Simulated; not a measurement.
# Run report: AlSi2H6 (charge +1), geometry relaxation

AlSi2H6, charge +1, computed with RKS PBE0-D4/def2-TZVP.

Figures and captions count atoms from 1; the log counts them from 0 in places.

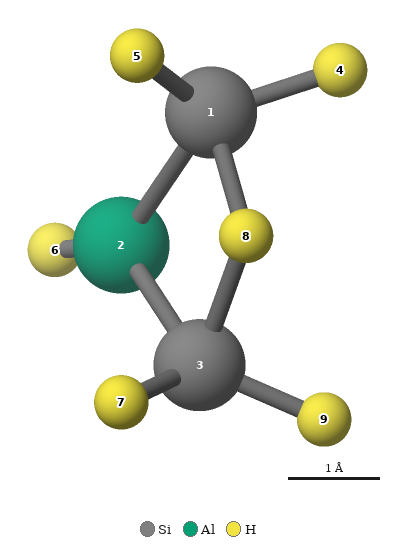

**Figure 1.** The starting structure (ball-and-stick view, seen at a tilt; atoms are numbered from 1 in the order of the input). Sticks mark near contacts. Bond lengths as drawn: Al–H 1.57 Å, Al–Si 2.45 Å and H–Si 1.50 to 1.70 Å.

## Input
```yaml
crystal:
  periodic: [false, false, false]
  atoms:
    - {symbol: Si, position_ang: [-0.891501, 0.494442, -0.988023]}
    - {symbol: Al, position_ang: [0.235213, 1.471266, 0.956007]}
    - {symbol: Si, position_ang: [0.823763, -0.896178, 0.730609]}
    - {symbol: H, position_ang: [-2.282700, -0.066154, -0.925216]}
    - {symbol: H, position_ang: [-0.305033, 0.558301, -2.368716]}
    - {symbol: H, position_ang: [0.450426, 2.780829, 1.800109]}
    - {symbol: H, position_ang: [2.048027, -1.349732, -0.010866]}
    - {symbol: H, position_ang: [-0.167181, -1.003906, -0.645470]}
    - {symbol: H, position_ang: [0.088987, -1.988867, 1.451565]}
basis:
  gaussian: {orbitals: def2-TZVP}
total_charge: 1
hamiltonian: {xc: pbe0, dispersion: d4}
relax: {f_tol: 0.005, max_steps: 200}
```

Hardware: 2 threads of Arm Neoverse V2, 23 GiB of memory available, shared host.

Launch command:
```bash
dft run in.yaml --threads 2 --pin off --events-out ev --progress --plain --max-ram 4352MiB
```

## Log
```
Functional definition: PBE0
  name "PBE0"
  cite "Adamo & Barone, J. Chem. Phys. 110, 6158 (1999) doi:10.1063/1.478522"
  cite "Perdew, Burke & Ernzerhof, Phys. Rev. Lett. 77, 3865 (1996) doi:10.1103/PhysRevLett.77.3865"
  parent pbe
  parameter a = 0.25
  parameter kappa = 0.804
  parameter beta = 0.06672455060314922
  exchange = (1 - a)*pbe_x(kappa = kappa, mu = beta*pi^2/3) + a*exact_x
  correlation = pbe_c(beta = beta)
1079 factors; their error is unknown
mean field evaluation 1: about -22430.3343 eV, gradient 2.0e1 eV
mean field evaluation 2: about -22430.9380 eV, gradient 1.7e1 eV
mean field evaluation 4: about -22431.9119 eV, gradient 2.7e-1 eV
mean field evaluation 8: about -22431.9885 eV, gradient 1.1e-1 eV
mean field -22431.98848777 eV, -824.3603719776 hartree, gradient 4.1e-5 eV, S^2 0.000000; 0 other end points of the search recorded, 0 dependent functions left out
the calculation of the forces begins
reference -22431.98852681 eV, -824.3603734125 hartree; 23, 23 occupied and 124, 124 virtual orbitals, 1079 factors
relax step   1: F+E_penalty+E_count = -22432.13145612 eV  Δ(F+E_penalty+E_count) = +0.000e0 eV  max|allowed force component| = 3.088e-1 eV/Å  Δτ_max = 0.0000 Å  (24 SCF iters, accepted)
these checks for a lower state are left out or cut short: starts, cluster_reference, orbital_swaps, neighbouring_geometries, increment
1079 factors; their error is unknown
mean field evaluation 16: about -22431.9271 eV, gradient 1.2e0 eV
mean field -22432.00675752 eV, -824.3610433786 hartree, gradient 1.9e-5 eV, S^2 0.000000; 0 other end points of the search recorded, 0 dependent functions left out
the calculation of the forces begins
reference -22432.00679645 eV, -824.3610448091 hartree; 23, 23 occupied and 124, 124 virtual orbitals, 1079 factors
relax step   2: F+E_penalty+E_count = -22432.14993622 eV  Δ(F+E_penalty+E_count) = -1.848e-2 eV  max|allowed force component| = 9.588e-2 eV/Å  Δτ_max = 0.0248 Å  (26 SCF iters, accepted)
these checks for a lower state are left out or cut short: starts, cluster_reference, orbital_swaps, neighbouring_geometries, increment
1079 factors; their error is unknown
mean field -22432.00776182 eV, -824.3610802857 hartree, gradient 1.8e-5 eV, S^2 0.000000; 0 other end points of the search recorded, 0 dependent functions left out
the calculation of the forces begins
reference -22432.00780072 eV, -824.3610817155 hartree; 23, 23 occupied and 124, 124 virtual orbitals, 1079 factors
relax step   3: F+E_penalty+E_count = -22432.15113633 eV  Δ(F+E_penalty+E_count) = -1.200e-3 eV  max|allowed force component| = 1.303e-2 eV/Å  Δτ_max = 0.0136 Å  (27 SCF iters, accepted)
these checks for a lower state are left out or cut short: starts, cluster_reference, orbital_swaps, neighbouring_geometries, increment
1079 factors; their error is unknown
mean field evaluation 32: about -22432.0078 eV, gradient 4.3e-5 eV
mean field -22432.00782929 eV, -824.3610827654 hartree, gradient 2.5e-5 eV, S^2 0.000000; 0 other end points of the search recorded, 0 dependent functions left out
the calculation of the forces begins
reference -22432.00786819 eV, -824.3610841951 hartree; 23, 23 occupied and 124, 124 virtual orbitals, 1079 factors
relax step   4: F+E_penalty+E_count = -22432.15119113 eV  Δ(F+E_penalty+E_count) = -5.480e-5 eV  max|allowed force component| = 2.196e-3 eV/Å  Δτ_max = 0.0033 Å  (22 SCF iters, accepted)
```

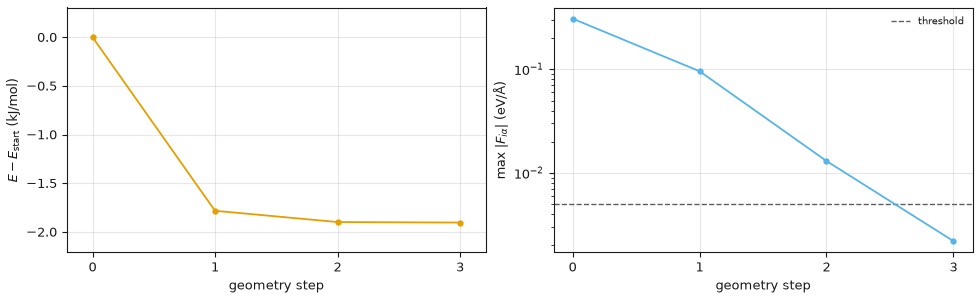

**Figure 2.** Progress of the relaxation, step by step (the first geometry is step 0 here and step 1 in the log).

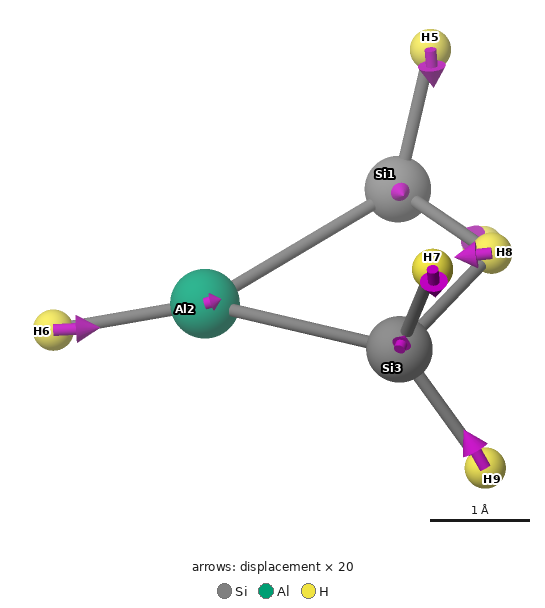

**Figure 3.** The starting structure with the displacements as pink arrows, magnified 20 times (ball-and-stick view, seen at a tilt). The two geometries are laid on each other by the best rigid fit. The atom that moves furthest after the best rigid fit is H6 (0.024 Å). By element the largest moves are H 0.024 Å, Si 0.010 Å, Al 0.009 Å. Distances before and after: Si1–H8 1.699 → 1.679 Å, Si1–H4 1.501 → 1.482 Å, Al2–H6 1.573 → 1.558 Å, Al2–Si3 2.450 → 2.440 Å. The energy falls by 1.90 kJ/mol in 3 geometry steps. The largest force component goes from 0.31 to 0.0022 eV/Å. (Atoms are counted from 1 in the order of the input.)

```
1079 factors; their error is unknown
mean field -22432.00782929 eV, -824.3610827654 hartree, gradient 2.5e-5 eV, S^2 0.000000; 1 other end points of the search recorded, 0 dependent functions left out
the calculation of the forces begins
reference -22432.00786819 eV, -824.3610841951 hartree; 23, 23 occupied and 124, 124 virtual orbitals, 1079 factors
Total energy: -22432.15123003 eV, -824.3663526455 hartree
Atom 0 at    -0.885166     0.487561    -0.985133 Å, force     0.000771     0.000315    -0.000076 eV/Å
Atom 1 at     0.234641     1.464300     0.950594 Å, force     0.000967     0.002196     0.000780 eV/Å
Atom 2 at     0.818920    -0.893996     0.722394 Å, force     0.000414     0.000590    -0.000324 eV/Å
Atom 3 at    -2.260905    -0.059925    -0.927017 Å, force    -0.000820    -0.000990     0.000549 eV/Å
Atom 4 at    -0.317987     0.553264    -2.352580 Å, force    -0.000621    -0.000384    -0.001423 eV/Å
Atom 5 at     0.444652     2.760143     1.789432 Å, force    -0.000605     0.000716     0.001200 eV/Å
Atom 6 at     2.029575    -1.350216    -0.000166 Å, force     0.000696    -0.001420    -0.000123 eV/Å
Atom 7 at    -0.163315    -0.987530    -0.636014 Å, force     0.000403    -0.000327    -0.000704 eV/Å
Atom 8 at     0.099585    -1.973600     1.438488 Å, force    -0.001205    -0.000696     0.000120 eV/Å
Dipole moment:     0.020514     0.133750     0.087744 e Å
```

## Trajectory as extended XYZ (Å, eV, eV/Å), 4 frames, from step=1 to step=4
```
9
Properties=species:S:1:pos:R:3:forces:R:3 step=1 energy=-22432.13146
Si   -0.8915    0.4944   -0.9880   -0.0498  -0.2343  -0.1810
Al    0.2352    1.4713    0.9560    0.0090   0.0643   0.0410
Si    0.8238   -0.8962    0.7306   -0.0189  -0.2605  -0.1502
H    -2.2827   -0.0662   -0.9252    0.3088   0.1391  -0.0374
H    -0.3050    0.5583   -2.3687   -0.1614  -0.0096   0.3021
H     0.4504    2.7808    1.8001   -0.0308  -0.1793  -0.1138
H     2.0480   -1.3497   -0.0109   -0.2734   0.0813   0.1899
H    -0.1672   -1.0039   -0.6455    0.0267   0.1636   0.1063
H     0.0890   -1.9889    1.4516    0.1898   0.2355  -0.1568
9
Properties=species:S:1:pos:R:3:forces:R:3 step=2 energy=-22432.14994
Si   -0.8886    0.4915   -0.9871   -0.0318  -0.0624  -0.0737
Al    0.2332    1.4612    0.9496    0.0115   0.0550   0.0327
Si    0.8220   -0.8953    0.7269    0.0095  -0.0959  -0.0321
H    -2.2701   -0.0546   -0.9346    0.0784   0.0247   0.0068
H    -0.3225    0.5597   -2.3600   -0.0236  -0.0065   0.0803
H     0.4459    2.7598    1.7878   -0.0062  -0.0263  -0.0149
H     2.0380   -1.3544    0.0053   -0.0703   0.0313   0.0335
H    -0.1640   -0.9867   -0.6347    0.0031   0.0157   0.0098
H     0.1063   -1.9811    1.4468    0.0294   0.0644  -0.0424
9
Properties=species:S:1:pos:R:3:forces:R:3 step=3 energy=-22432.15114
Si   -0.8842    0.4866   -0.9838   -0.0034   0.0050  -0.0044
Al    0.2349    1.4658    0.9516   -0.0022  -0.0130  -0.0084
Si    0.8176   -0.8931    0.7214    0.0054  -0.0021   0.0046
H    -2.2600   -0.0604   -0.9274   -0.0046  -0.0019   0.0038
H    -0.3175    0.5528   -2.3512    0.0032   0.0005  -0.0045
H     0.4453    2.7616    1.7900   -0.0003   0.0027   0.0025
H     2.0284   -1.3494   -0.0005    0.0045  -0.0005  -0.0032
H    -0.1642   -0.9904   -0.6375    0.0024   0.0110   0.0064
H     0.0999   -1.9735    1.4375   -0.0051  -0.0015   0.0032
9
Properties=species:S:1:pos:R:3:forces:R:3 step=4 energy=-22432.15119
Si   -0.8852    0.4876   -0.9851    0.0008   0.0003  -0.0001
Al    0.2346    1.4643    0.9506    0.0010   0.0022   0.0008
Si    0.8189   -0.8940    0.7224    0.0004   0.0006  -0.0003
H    -2.2609   -0.0599   -0.9270   -0.0008  -0.0010   0.0005
H    -0.3180    0.5533   -2.3526   -0.0006  -0.0004  -0.0014
H     0.4447    2.7601    1.7894   -0.0006   0.0007   0.0012
H     2.0296   -1.3502   -0.0002    0.0007  -0.0014  -0.0001
H    -0.1633   -0.9875   -0.6360    0.0004  -0.0003  -0.0007
H     0.0996   -1.9736    1.4385   -0.0012  -0.0007   0.0001
```

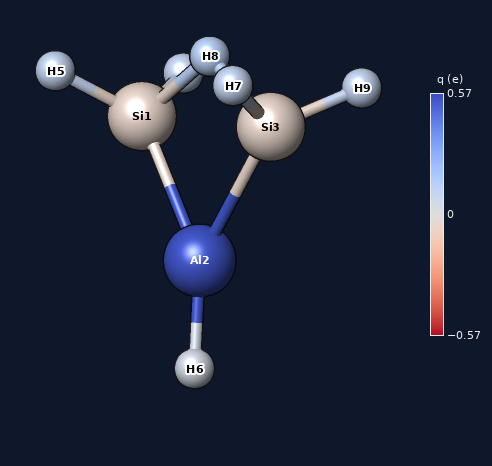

**Figure 4.** Mulliken charges, as the colour of each atom (ball-and-stick view, seen at a tilt; atoms are numbered from 1 in the order of the input). By element: Si −0.05, Al +0.54 and H +0.04 to +0.13 e.

## Results in brief

```json
{"quantity": "outcome", "value": "converged"}
{"quantity": "total energy", "value": "−22432.1512 eV"}
{"quantity": "mean-field energy", "value": "−22432.0079 eV"}
{"quantity": "dispersion energy", "value": "−0.1434 eV"}
{"quantity": "SCF solution under orbital rotations", "value": "stable"}
{"quantity": "largest force (length of the vector) at the end", "value": "0.003 eV/Å"}
{"quantity": "wall time", "value": "16 s (CPU time 30 s)"}
{"quantity": "peak memory", "value": "0.45 GiB"}
```
